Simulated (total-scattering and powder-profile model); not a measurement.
# Distances between atoms in CaTi₂O₄: the function G(r)

CaTi₂O₄ in the orthorhombic space group Cmcm; a = 3.136 Å, b = 9.727 Å and c = 9.976 Å. G(r) = 4πr(ρ(r) − ρ₀) was simulated for X-rays from the atoms' positions and thermal motion, cut at Q = 24 Å⁻¹ as a measurement would be.

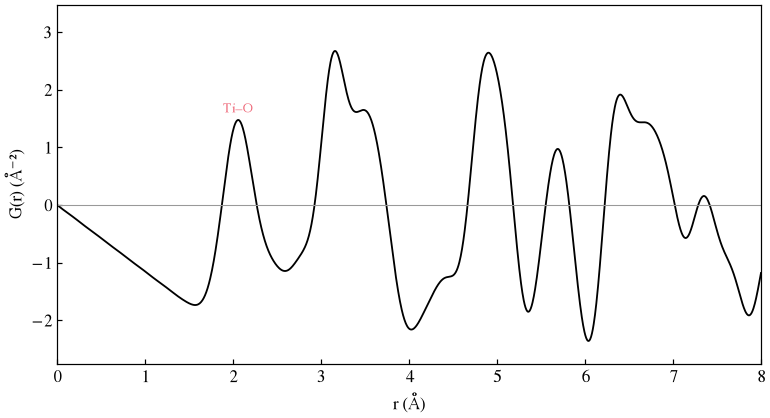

The first peak, at 2.06 Å, comes from Ti–O pairs: in the structure Ti has six O neighbours at 1.95 to 2.09 Å. Ca–O pairs at 2.32 Å lie under the same peak or beside it. Next come Ca–O pairs at 2.46 Å and O–O pairs at 2.55 Å. Below the first distance there are no pairs, so G(r) falls along −4πρ₀r, here with ρ₀ = 0.092 atoms/Å³. With X-rays a pair counts by the product of its electrons: Ti–Ti weighs 7.6 times as much as O–O.
